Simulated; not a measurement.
# CuO: magnetic states

Aim: for CuO, compare magnetic states.

Computed with an electronic-structure code (DFT PBE+U, scalar-relativistic, plane waves, PAW, unless a step's input says otherwise).

### Step 1. The starting structure

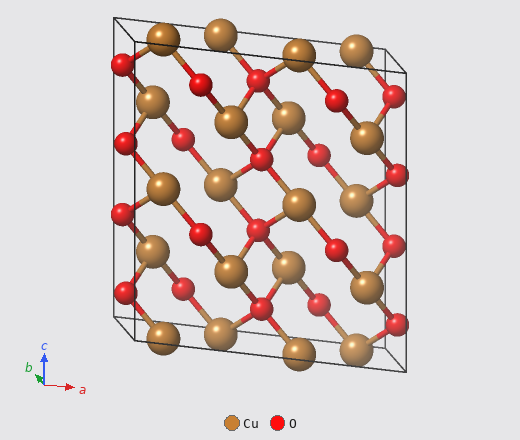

The starting structure, seen slightly off an axis (copper orange, oxygen red). Atoms on the faces are drawn again on the opposite ones.

As a file:

```cif
data_structure
_symmetry_space_group_name_H-M 'P 1'
_symmetry_Int_Tables_number 1
_cell_length_a 9.3680
_cell_length_b 3.4230
_cell_length_c 10.2580
_cell_angle_alpha 90.000
_cell_angle_beta 99.540
_cell_angle_gamma 90.000
_cell_volume 324.39
loop_
_atom_site_label
_atom_site_type_symbol
_atom_site_fract_x
_atom_site_fract_y
_atom_site_fract_z
_atom_site_occupancy
Cu1 Cu 0.12500 0.25000 0.00000 1
Cu2 Cu 0.12500 0.25000 0.50000 1
Cu3 Cu 0.62500 0.25000 0.00000 1
Cu4 Cu 0.62500 0.25000 0.50000 1
Cu5 Cu 0.37500 0.75000 0.00000 1
Cu6 Cu 0.37500 0.75000 0.50000 1
Cu7 Cu 0.87500 0.75000 0.00000 1
Cu8 Cu 0.87500 0.75000 0.50000 1
Cu9 Cu 0.12500 0.75000 0.25000 1
Cu10 Cu 0.12500 0.75000 0.75000 1
Cu11 Cu 0.62500 0.75000 0.25000 1
Cu12 Cu 0.62500 0.75000 0.75000 1
Cu13 Cu 0.37500 0.25000 0.25000 1
Cu14 Cu 0.37500 0.25000 0.75000 1
Cu15 Cu 0.87500 0.25000 0.25000 1
Cu16 Cu 0.87500 0.25000 0.75000 1
O1 O 0.00000 0.41840 0.12500 1
O2 O 0.00000 0.41840 0.62500 1
O3 O 0.50000 0.41840 0.12500 1
O4 O 0.50000 0.41840 0.62500 1
O5 O 0.25000 0.91840 0.12500 1
O6 O 0.25000 0.91840 0.62500 1
O7 O 0.75000 0.91840 0.12500 1
O8 O 0.75000 0.91840 0.62500 1
O9 O 0.00000 0.58160 0.37500 1
O10 O 0.00000 0.58160 0.87500 1
O11 O 0.50000 0.58160 0.37500 1
O12 O 0.50000 0.58160 0.87500 1
O13 O 0.25000 0.08160 0.37500 1
O14 O 0.25000 0.08160 0.87500 1
O15 O 0.75000 0.08160 0.37500 1
O16 O 0.75000 0.08160 0.87500 1
```

The structure rests on an entry of the Crystallography Open Database; cell or positions may have been set otherwise for this series.

### Step 2. Single point: CuO

File input.yaml:

```yaml
crystal:
  lattice:
    - [9.368, 0.0, 0.0]
    - [0.0, 3.423, 0.0]
    - [-1.700121148, 0.0, 10.1161332574]
  atoms:
    - { symbol: Cu, position: [0.125, 0.25, 0.0], spin: 1.0 }
    - { symbol: Cu, position: [0.125, 0.25, 0.5], spin: -1.0 }
    - { symbol: Cu, position: [0.625, 0.25, 0.0], spin: -1.0 }
    - { symbol: Cu, position: [0.625, 0.25, 0.5], spin: 1.0 }
    - { symbol: Cu, position: [0.375, 0.75, 0.0], spin: -1.0 }
    - { symbol: Cu, position: [0.375, 0.75, 0.5], spin: 1.0 }
    - { symbol: Cu, position: [0.875, 0.75, 0.0], spin: 1.0 }
    - { symbol: Cu, position: [0.875, 0.75, 0.5], spin: -1.0 }
    - { symbol: Cu, position: [0.125, 0.75, 0.25], spin: 1.0 }
    - { symbol: Cu, position: [0.125, 0.75, 0.75], spin: -1.0 }
    - { symbol: Cu, position: [0.625, 0.75, 0.25], spin: -1.0 }
    - { symbol: Cu, position: [0.625, 0.75, 0.75], spin: 1.0 }
    - { symbol: Cu, position: [0.375, 0.25, 0.25], spin: 1.0 }
    - { symbol: Cu, position: [0.375, 0.25, 0.75], spin: -1.0 }
    - { symbol: Cu, position: [0.875, 0.25, 0.25], spin: -1.0 }
    - { symbol: Cu, position: [0.875, 0.25, 0.75], spin: 1.0 }
    - { symbol: O, position: [0.0, 0.4184, 0.125] }
    - { symbol: O, position: [0.0, 0.4184, 0.625] }
    - { symbol: O, position: [0.5, 0.4184, 0.125] }
    - { symbol: O, position: [0.5, 0.4184, 0.625] }
    - { symbol: O, position: [0.25, 0.9184, 0.125] }
    - { symbol: O, position: [0.25, 0.9184, 0.625] }
    - { symbol: O, position: [0.75, 0.9184, 0.125] }
    - { symbol: O, position: [0.75, 0.9184, 0.625] }
    - { symbol: O, position: [0.0, 0.5816, 0.375] }
    - { symbol: O, position: [0.0, 0.5816, 0.875] }
    - { symbol: O, position: [0.5, 0.5816, 0.375] }
    - { symbol: O, position: [0.5, 0.5816, 0.875] }
    - { symbol: O, position: [0.25, 0.0816, 0.375] }
    - { symbol: O, position: [0.25, 0.0816, 0.875] }
    - { symbol: O, position: [0.75, 0.0816, 0.375] }
    - { symbol: O, position: [0.75, 0.0816, 0.875] }
magnetization:
  spin_polarized: true
scf:
  occupations: { method: gaussian, width: 0.02 }
output:
  forces: true
  stress: true
  populations: true
  write_density: true
  write_potential: true
  elf: true
  volumetric_format: npy
hamiltonian:
  hubbard: { sites: [{ species: Cu, l: d, u_eff: 4.0 }] }
  xc: pbe
kpoints:
  mp_grid: { grid: [2, 6, 2] }
```

The run is started by

```console
$ dft run input.yaml --threads 4 --pin off --max-ram 12288MiB --backend cpu --events-out ev --progress --plain --runs-dir out
```

The program printed:

```text
Warning: RAYON_NUM_THREADS=4 ignored (pool sized by the plan → 4); use --threads N
Cu: projections on atomic orbitals take those of the free atom [Ne] 3s2 3p6 3d10 4s1, of charge +0.00 (hamiltonian.pseudopotentials.projection_atoms); the dataset's partial waves leave at most 2.0e-6 of an orbital's norm unspanned inside its sphere
O: projections on atomic orbitals take those of the free atom [He] 2s2 2p4, of charge +0.00 (hamiltonian.pseudopotentials.projection_atoms); the dataset's partial waves leave at most 1.9e-8 of an orbital's norm unspanned inside its sphere
Engine: dft, aarch64-unknown-linux-gnu
Pseudopotentials: kind: paw
Pseudopotential: Cu, paw, valence charge 19, recommended cutoff 420 eV (normal), Cu.paw
Pseudopotential: O, paw, valence charge 6, recommended cutoff 420 eV (normal), O.paw
Functional definition: PBE
  parameter kappa = 0.804
  parameter beta = 0.06672455060314922
  exchange = pbe_x(kappa = kappa, mu = beta*pi^2/3)
  correlation = pbe_c(beta = beta)
Crystal: 32 atoms, lattice volume = 324.391 Å³
Basis set: ecut = 420 eV, 6361 PW (Γ), exchange–correlation on 128×48×144 points (8 copies of the dense FFT grid, shifted against one another)
Bands: 250, of which v1, the nominal top of the filled ones, is band 200 counted from 1 (199 counted from 0)
Symmetry: 8 space group operations
Space group: P21/c (ITA 14), of the structure as read, at distance tolerance 6.9e-5 Å
Magnetic group: BNS 14.80 (UNI 87), of the structure as read, at distance tolerance 6.9e-5 Å
k-points: 16 of 24
Non-local potential: Cu, projectors of the file, l = 0: 3, l = 1: 2, l = 2: 3, l = 3: 1
Non-local potential: O, projectors of the file, l = 0: 2, l = 1: 2, l = 2: 1
PAW form: soft (Blöchl's): semilocal exchange-correlation on the pseudo side does not see the compensation charge
PAW one-centre angular grid: Cu, 590 points (default); XC on 64 Gauss nodes
PAW one-centre angular grid: O, 110 points (default); XC on 64 Gauss nodes
Initial density: superposition of atomic densities (chi_scale 0.1, normalization cell, long waves kept (reshape's long-wave potential 0.00 eV rms))
Starting moments: Σ|m| = 16 μB on 16 of 32 sites
Starting magnetic order: antiferromagnet; a translation exchanges its spin sublattices: spin-degenerate at every k-point
Initial wavefunctions: pseudopotential atomic-orbital guess
Functional: x = pbe(κ = 0.804, μ = 0.2195149727645171), c = pbe(β = 0.06672455060314922)
iter 1 solved again at ethr=1.92e-3 eV; its pass at ethr=3.10e-3 eV (dr2=7.67e0 eV) is discarded
SCF iter   1: F=—  HF=-115039.829344 eV  |F-HF|=—  |Δ(HF+E_count)|=         —  Δρ=8.47e-2 (↑8.47e-2 ↓8.47e-2)  dr2=7.74e0  dr2_m=1.80e1  M=0.000 μB ∫|m|=6.010 μB  β_m=0.30  ethr=1.92e-3  ⟨swp⟩=1.9  Hψ=17404  notcnv=0
preconditioner: auto → Kerker (q_TF=auto, 2.825 Å⁻¹)  [metal: Δε(μ)=0.057 eV  Ē_g=13.518 eV  σ=0.020 eV  W_gap=0.50  n_scr=134 (ndim 8)  ℏωp=34.0 eV  f_vac=0.000  D(μ)=4.71/eV (n_scr^D=20)]
spin=Collinear: Kerker preconditioning applied to the charge; magnetization (m = ρ↑ − ρ↓) channel mixes plain (no charge-response kernel on spin).
SCF iter   2: F=—  HF=-115041.458990 eV  |F-HF|=—  |Δ(HF+E_count)|=    1.63e0  Δρ=4.99e-2 (↑4.99e-2 ↓4.99e-2)  dr2=1.19e0  dr2_m=6.16e0  M=0.000 μB ∫|m|=7.603 μB  β_m=0.30  ethr=1.92e-3  ⟨swp⟩=2.0  Hψ=5993  notcnv=0
SCF iter   3: F=—  HF=-115043.532000 eV  |F-HF|=—  |Δ(HF+E_count)|=    2.07e0  Δρ=3.26e-2 (↑3.26e-2 ↓3.26e-2)  dr2=8.93e-1  dr2_m=2.38e0  M=0.000 μB ∫|m|=8.463 μB  β_m=0.30  ethr=2.97e-4  ⟨swp⟩=2.0  Hψ=5598  notcnv=0  defer=661
SCF iter   4: F=—  HF=-115045.354333 eV  |F-HF|=—  |Δ(HF+E_count)|=    1.82e0  Δρ=1.76e-2 (↑1.76e-2 ↓1.76e-2)  dr2=5.01e-2  dr2_m=9.05e-1  M=0.000 μB ∫|m|=9.111 μB  β_m=0.30  ethr=2.23e-4  ⟨swp⟩=3.0  Hψ=6785  notcnv=0  defer=663
SCF iter   5: F=—  HF=-115045.926962 eV  |F-HF|=—  |Δ(HF+E_count)|=   5.73e-1  Δρ=1.12e-2 (↑1.12e-2 ↓1.12e-2)  dr2=2.87e-1  dr2_m=3.00e-1  M=0.000 μB ∫|m|=9.892 μB  β_m=1.00  ethr=1.25e-5  ⟨swp⟩=2.0  Hψ=6724  notcnv=0  defer=670
SCF iter   6: F=—  HF=-115046.390800 eV  |F-HF|=—  |Δ(HF+E_count)|=   4.64e-1  Δρ=1.19e-2 (↑1.19e-2 ↓1.19e-2)  dr2=1.09e0  dr2_m=2.15e-2  M=0.000 μB ∫|m|=10.022 μB  β_m=0.30  ethr=1.25e-5  ⟨swp⟩=3.1  Hψ=8350  notcnv=0  defer=670
SCF iter   7: F=—  HF=-115046.517858 eV  |F-HF|=—  |Δ(HF+E_count)|=   1.27e-1  Δρ=4.40e-3 (↑4.40e-3 ↓4.40e-3)  dr2=5.12e-3  dr2_m=5.44e-2  M=0.000 μB ∫|m|=10.683 μB  β_m=1.00  ethr=1.25e-5  ⟨swp⟩=3.0  Hψ=7421  notcnv=0  defer=670
SCF iter   8: F=—  HF=-115046.720847 eV  |F-HF|=—  |Δ(HF+E_count)|=   2.03e-1  Δρ=3.70e-3 (↑3.70e-3 ↓3.70e-3)  dr2=4.35e-2  dr2_m=2.88e-2  M=0.000 μB ∫|m|=11.123 μB  β_m=1.00  ethr=1.28e-6  ⟨swp⟩=2.0  Hψ=6737  notcnv=0  defer=670
SCF iter   9: F=—  HF=-115046.926913 eV  |F-HF|=—  |Δ(HF+E_count)|=   2.06e-1  Δρ=6.63e-3 (↑6.63e-3 ↓6.63e-3)  dr2=3.30e-1  dr2_m=3.77e-2  M=0.000 μB ∫|m|=11.552 μB  β_m=1.00  ethr=1.28e-6  ⟨swp⟩=2.0  Hψ=6532  notcnv=0  defer=670
[... 8 lines left out ...]
SCF iter  18: F=—  HF=-115047.250918 eV  |F-HF|=—  |Δ(HF+E_count)|=   5.53e-2  Δρ=4.88e-3 (↑4.88e-3 ↓4.88e-3)  dr2=2.35e-1  dr2_m=6.60e-4  M=0.000 μB ∫|m|=12.541 μB  β_m=0.30  ethr=1.28e-6  ⟨swp⟩=2.0  Hψ=6660  notcnv=0  defer=670
Mixer restart at iter 18: flushing history
spin-set hold released at iteration 18 (site moments' squared step at or under half its running peak, from the soft ceiling on): the magnetisation degrees of freedom join the quasi-Newton model from the next iteration; the mixer history was flushed
SCF iter  19: F=—  HF=-115047.217604 eV  |F-HF|=—  |Δ(HF+E_count)|=   3.33e-2  Δρ=1.96e-3 (↑1.96e-3 ↓1.96e-3)  dr2=1.81e-2  dr2_m=6.56e-3  M=0.000 μB ∫|m|=12.432 μB  β_m=0.34  ethr=1.28e-6  ⟨swp⟩=2.2  Hψ=7008  notcnv=0  defer=670
SCF iter  20: F=—  HF=-115047.214133 eV  |F-HF|=—  |Δ(HF+E_count)|=   3.47e-3  Δρ=1.38e-3 (↑1.38e-3 ↓1.38e-3)  dr2=6.99e-3  dr2_m=3.73e-3  M=0.000 μB ∫|m|=12.414 μB  β_m=0.50  ethr=1.28e-6  ⟨swp⟩=2.1  Hψ=5596  notcnv=0  defer=670
SCF iter  21: F=—  HF=-115047.213649 eV  |F-HF|=—  |Δ(HF+E_count)|=   4.85e-4  Δρ=8.62e-4 (↑8.62e-4 ↓8.62e-4)  dr2=1.52e-3  dr2_m=1.41e-3  M=0.000 μB ∫|m|=12.365 μB  β_m=0.75  ethr=1.28e-6  ⟨swp⟩=2.0  Hψ=5167  notcnv=0  defer=670
SCF iter  22: F=—  HF=-115047.214898 eV  |F-HF|=—  |Δ(HF+E_count)|=   1.25e-3  Δρ=5.81e-4 (↑5.81e-4 ↓5.81e-4)  dr2=1.61e-3  dr2_m=4.59e-4  M=0.000 μB ∫|m|=12.337 μB  β_m=0.87  ethr=3.81e-7  ⟨swp⟩=2.0  Hψ=5378  notcnv=0  defer=670
SCF iter  23: F=—  HF=-115047.214834 eV  |F-HF|=—  |Δ(HF+E_count)|=   6.42e-5  Δρ=4.30e-5 (↑4.30e-5 ↓4.30e-5)  dr2=9.36e-6  dr2_m=3.58e-7  M=0.000 μB ∫|m|=12.328 μB  β_m=0.89  ethr=3.81e-7  ⟨swp⟩=2.0  Hψ=5504  notcnv=0  defer=670
SCF iter  24: F=—  HF=-115047.215419 eV  |F-HF|=—  |Δ(HF+E_count)|=   5.85e-4  Δρ=1.39e-5 (↑1.39e-5 ↓1.39e-5)  dr2=8.20e-7  dr2_m=2.52e-8  M=0.000 μB ∫|m|=12.333 μB  β_m=0.95  ethr=2.34e-9  ⟨swp⟩=2.0  Hψ=6687  notcnv=0  defer=670
SCF iter  25: F=—  HF=-115047.215419 eV  |F-HF|=—  |Δ(HF+E_count)|=   3.42e-7  Δρ=4.61e-6 (↑4.61e-6 ↓4.61e-6)  dr2=1.26e-7  dr2_m=3.00e-8  M=0.000 μB ∫|m|=12.333 μB  β_m=0.97  ethr=2.05e-10  ⟨swp⟩=2.1  Hψ=5178  notcnv=0  defer=670
SCF iter  26: F=-115047.215419 eV  HF=-115047.215419 eV  |F-HF|=1.18e-9  |Δ(HF+E_count)|=   2.13e-8  Δρ=8.86e-7 (↑8.86e-7 ↓8.86e-7)  dr2=7.97e-9  dr2_m=4.01e-10  M=0.000 μB ∫|m|=12.333 μB  ethr=2.50e-11  ⟨swp⟩=11.1  Hψ=25669  notcnv=0
SCF 1 converged in 26 iterations: F = -115047.215419 eV  dr2 = 7.97e-9
SCF converged after 26 iterations
Magnetization: 0.0000 μB (200.0000 up, 200.0000 down)
Absolute magnetization: 12.1868 μB (∫|ρ↑−ρ↓|, with the PAW one-centre terms)
Spin contamination: 6.1635 ħ² per cell (⟨S²⟩ above its minimum at these occupations)
Per-site moments (μB) at R_I (Å): [(0.5441618294208669, 0.8047527440498596), (-0.5441618294208667, 0.8047527440498599), (-0.5441618294208669, 0.8047527440498596), (0.5441618294208667, 0.8047527440498599), (-0.5441618294208668, 0.8047527440498596), (0.5441618294208667, 0.8047527440498597), (0.5441618294208665, 0.8047527440498597), (-0.5441618294208664, 0.8047527440498599), (0.5441618294208663, 0.8047527440498597), (-0.5441618294208663, 0.8047527440498596), (-0.5441618294208664, 0.8047527440498596), (0.5441618294208662, 0.8047527440498596), (0.5441618294208663, 0.8047527440498596), (-0.5441618294208663, 0.8047527440498596), (-0.5441618294208664, 0.8047527440498596), (0.5441618294208664, 0.8047527440498596), (0.14816567912598408, 0.8047527440498597), (-0.1481656791259841, 0.8047527440498596), (-0.14816567912598408, 0.8047527440498597), (0.14816567912598408, 0.8047527440498596), (0.1481656791259838, 0.8047527440498596), (-0.14816567912598386, 0.8047527440498596), (-0.1481656791259838, 0.8047527440498596), (0.14816567912598388, 0.8047527440498599), (-0.14816567912598402, 0.8047527440498596), (0.148165679125984, 0.8047527440498596), (0.148165679125984, 0.8047527440498596), (-0.148165679125984, 0.8047527440498596), (0.14816567912598405, 0.8047527440498597), (-0.14816567912598402, 0.8047527440498596), (-0.14816567912598397, 0.8047527440498596), (0.14816567912598405, 0.8047527440498599)]
Free energy (F): -115047.215419 eV
Harris-Foulkes:  -115047.215419 eV  (|F-HF|=1.18e-9)
Internal energy: -115047.215419 eV  (E = F + TS)
E sigma→0 (E₀):  -115047.215419 eV
Fermi energy:    11.853771 eV
--- Per-component energies (eV) ---
  E_band       = -7125.466975
  E_kinetic    = 7547.284162
  E_local      = -77293.180309  (includes V_loc(G=0)·N_el)
  E_nonlocal   = 7028.495333
  E_hartree    = 33476.615074
  E_xc         = -2591.062063
  E_vxc        = -3326.239178  (∫ρ·V_xc dr)
  E_hubbard    = 10.703438  (on-site DFT+U / exact-exchange correction)
  E_vhub       = -279.207215  (the Hubbard potential's part of the band-sum identity)
  E_paw        = -29115.627360  (= ΣΔE_a)
  E_vpaw       = -7755.875181  (= ΣTr[D̂ρ^β])
  E_aug_tail   = 0.044997  (compensation charges beyond the density's cutoff)
  E_ewald      = -54110.488692
  E_smearing   = -0.000000  (= −TS)
  E_closure    = -0.000000  (closes the sum)
  Σ components = -115047.215419   (vs F -115047.215419, Δ=0.00e0)
--- Forces (eV/Å), atoms counted from 1 ---
  atom   1  Cu    -0.12764516     0.08725454     0.05022901
  atom   2  Cu    -0.12764516     0.08725454     0.05022901
  atom   3  Cu    -0.12764516     0.08725454     0.05022901
  atom   4  Cu    -0.12764516     0.08725454     0.05022901
  atom   5  Cu     0.12764516    -0.08725454    -0.05022901
  atom   6  Cu     0.12764516    -0.08725454    -0.05022901
  atom   7  Cu     0.12764516    -0.08725454    -0.05022901
  atom   8  Cu     0.12764516    -0.08725454    -0.05022901
  atom   9  Cu     0.12764516     0.08725454    -0.05022901
  atom  10  Cu     0.12764516     0.08725454    -0.05022901
  atom  11  Cu     0.12764516     0.08725454    -0.05022901
  atom  12  Cu     0.12764516     0.08725454    -0.05022901
  atom  13  Cu    -0.12764516    -0.08725454     0.05022901
  atom  14  Cu    -0.12764516    -0.08725454     0.05022901
  atom  15  Cu    -0.12764516    -0.08725454     0.05022901
  atom  16  Cu    -0.12764516    -0.08725454     0.05022901
  atom  17  O     -0.04064672     0.04943157     0.04204264
  atom  18  O     -0.04064672     0.04943157     0.04204264
  atom  19  O     -0.04064672     0.04943157     0.04204264
  atom  20  O     -0.04064672     0.04943157     0.04204264
  atom  21  O      0.04064672     0.04943157    -0.04204264
  atom  22  O      0.04064672     0.04943157    -0.04204264
  atom  23  O      0.04064672     0.04943157    -0.04204264
  atom  24  O      0.04064672     0.04943157    -0.04204264
  atom  25  O      0.04064672    -0.04943157    -0.04204264
  atom  26  O      0.04064672    -0.04943157    -0.04204264
  atom  27  O      0.04064672    -0.04943157    -0.04204264
  atom  28  O      0.04064672    -0.04943157    -0.04204264
  atom  29  O     -0.04064672    -0.04943157     0.04204264
  atom  30  O     -0.04064672    -0.04943157     0.04204264
  atom  31  O     -0.04064672    -0.04943157     0.04204264
  atom  32  O     -0.04064672    -0.04943157     0.04204264
  max |Σ_I F_I| component: 1.11e-16 eV/Å
--- Stress (GPa, compression-positive) ---
        7.057935       0.000000      -0.817754
        0.000000       7.701434      -0.000000
       -0.817743      -0.000000       7.692064
  P = ⅓ Tr σ = 7.4838 GPa (74.838 kbar)
--- Band table (eV; the first three rows and the last of 32) ---
[... 4 lines left out ...]
Occupation matrices written to <dir>
--- Löwdin populations: 32 sites ---
  site symbol       q [e]    m [muB]
     0     Cu     17.9627     0.4871
     1     Cu     17.9627    -0.4871
     2     Cu     17.9627    -0.4871
     3     Cu     17.9627     0.4871
     4     Cu     17.9627    -0.4871
     5     Cu     17.9627     0.4871
     6     Cu     17.9627     0.4871
     7     Cu     17.9627    -0.4871
     8     Cu     17.9627     0.4871
     9     Cu     17.9627    -0.4871
    10     Cu     17.9627    -0.4871
    11     Cu     17.9627     0.4871
    12     Cu     17.9627     0.4871
    13     Cu     17.9627    -0.4871
    14     Cu     17.9627    -0.4871
    15     Cu     17.9627     0.4871
    16      O      6.9263     0.1951
    17      O      6.9263    -0.1951
    18      O      6.9263    -0.1951
    19      O      6.9263     0.1951
    20      O      6.9263     0.1951
    21      O      6.9263    -0.1951
    22      O      6.9263    -0.1951
    23      O      6.9263     0.1951
    24      O      6.9263    -0.1951
    25      O      6.9263     0.1951
    26      O      6.9263     0.1951
    27      O      6.9263    -0.1951
    28      O      6.9263     0.1951
    29      O      6.9263    -0.1951
    30      O      6.9263    -0.1951
    31      O      6.9263     0.1951
  spilling = 0.004442 (of n_electrons = 400.000000)
```

Wall time 74 s (4 threads of Arm Neoverse V2, shared host); peak memory 3.1 GiB.

By site:

```tsv
atom	moment in the atom's sphere (μB)	Löwdin electrons
Cu1	0.54	17.96
Cu2	-0.54	17.96
Cu3	-0.54	17.96
Cu4	0.54	17.96
Cu5	-0.54	17.96
Cu6	0.54	17.96
Cu7	0.54	17.96
Cu8	-0.54	17.96
Cu9	0.54	17.96
Cu10	-0.54	17.96
Cu11	-0.54	17.96
Cu12	0.54	17.96
Cu13	0.54	17.96
Cu14	-0.54	17.96
Cu15	-0.54	17.96
Cu16	0.54	17.96
O17	0.15	6.93
O18	-0.15	6.93
O19	-0.15	6.93
O20	0.15	6.93
O21	0.15	6.93
O22	-0.15	6.93
O23	-0.15	6.93
O24	0.15	6.93
O25	-0.15	6.93
O26	0.15	6.93
O27	0.15	6.93
O28	-0.15	6.93
O29	0.15	6.93
O30	-0.15	6.93
O31	-0.15	6.93
O32	0.15	6.93
```

The Löwdin counts miss 1.78 of the 400 electrons, which the atomic orbitals do not span, so they are no charges.

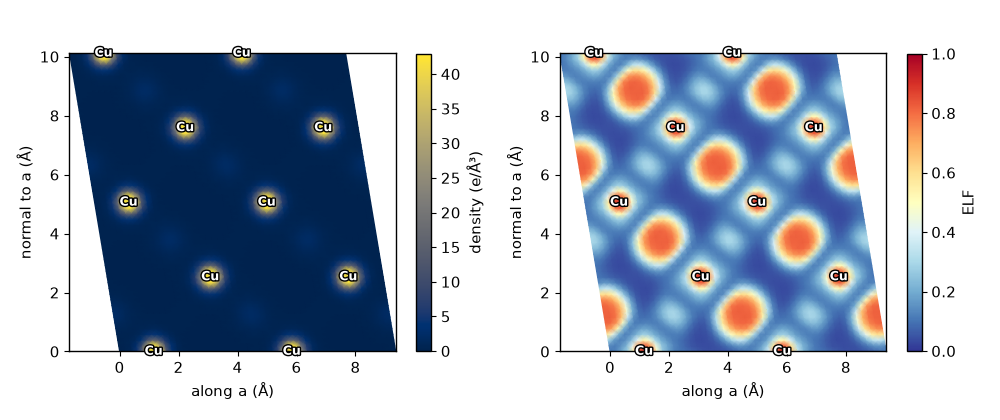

Density (left) and ELF (right) in a lattice plane of the grid's cell (edges 9.37 and 10.26 Å, at 0.250 of the third edge), which holds Cu. Only atoms in the plane are labelled; the density scale stops at 42.94 e/Å³. Both are smooth fields of the valence electrons: close to the nuclei they are not physical.

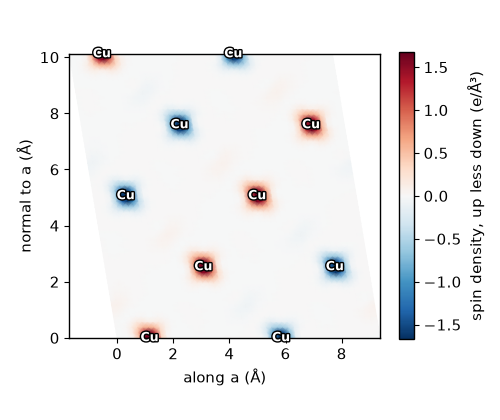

Spin density in a lattice plane of the grid's cell (edges 9.37 and 10.26 Å, at 0.250 of the third edge), which holds Cu.

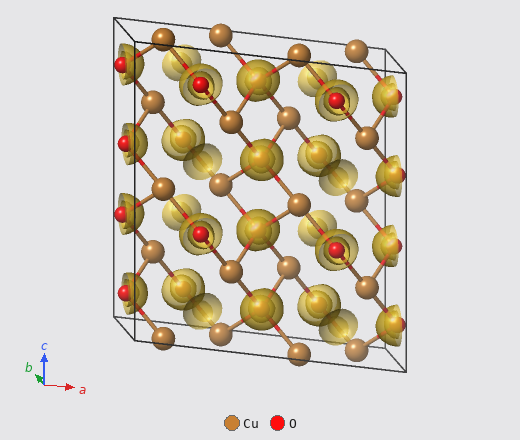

Surface of ELF = 0.77, drawn in one cell.

Outside the cores ELF peaks at 0.83 in the shell around O, 0.6 Å from O; 0.83 on the O–Cu line, 0.7 Å from O.

[end of part 1 of 2]
